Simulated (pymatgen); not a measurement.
# X-ray and neutron powder patterns of LiBiB₂O₅

LiBiB₂O₅ in the monoclinic space group C2, with a = 6.058 Å, b = 8.662 Å, c = 3.842 Å and β = 96.7° (computed by DFT). Both patterns were computed from this one structure by kinematic theory, for X-rays of 0.4592 Å and neutrons of 1.225 Å (nuclear scattering alone). The axis d doesn’t depend on the wavelength, so lines of the same planes stand at the same place.

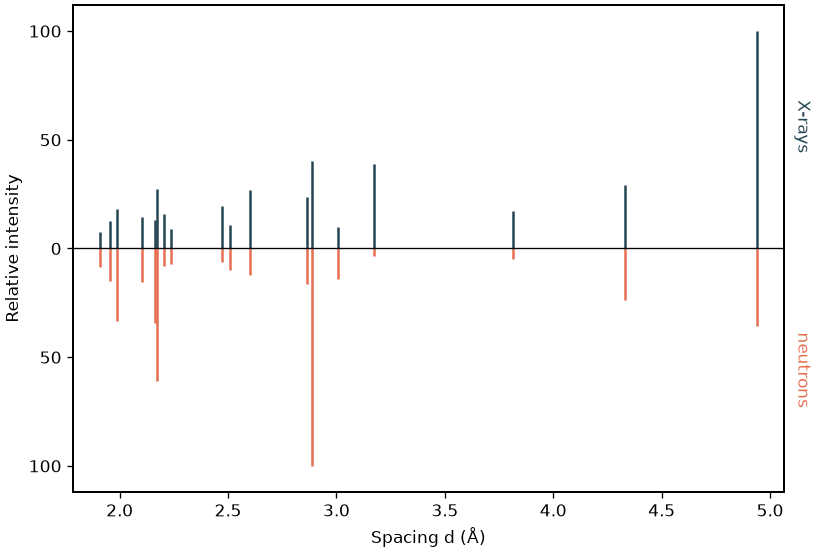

In the range that both cover, (110) (d = 4.941 Å) is the strongest line with X-rays and (111) (d = 2.888 Å) with neutrons. (111) goes from 40 % with X-rays to 100 % with neutrons. (110) goes from 100 % with X-rays to 36 % with neutrons. X-rays scatter from electrons, so Bi with 83 of them outweighs Li with 3, and the atoms' scattering falls off towards small d. Neutrons scatter from nuclei, without such a fall-off, and with scattering lengths that have nothing to do with the number of electrons: 8.5 fm for Bi, 5.8 fm for O, 5.3 fm for B and −1.9 fm for Li. The negative sign of Li means a phase opposite to that of the other nuclei. The X-ray pattern was computed with the atoms at rest, the neutron pattern with B factors of 0.3 to 0.8 Å². Both patterns are scaled to their strongest line in the range shown; lines under about 2 % are missing. Whether LiBiB₂O₅ takes this structure at room conditions isn't tested here.

What the underlying runs cost (pymatgen, LiBiB2O5), all on 1 thread of Arm Neoverse V2, shared host:

| run | wall time |
| --- | --- |
| X-ray powder pattern | 1.2 s |
| neutron powder pattern | 1.2 s |
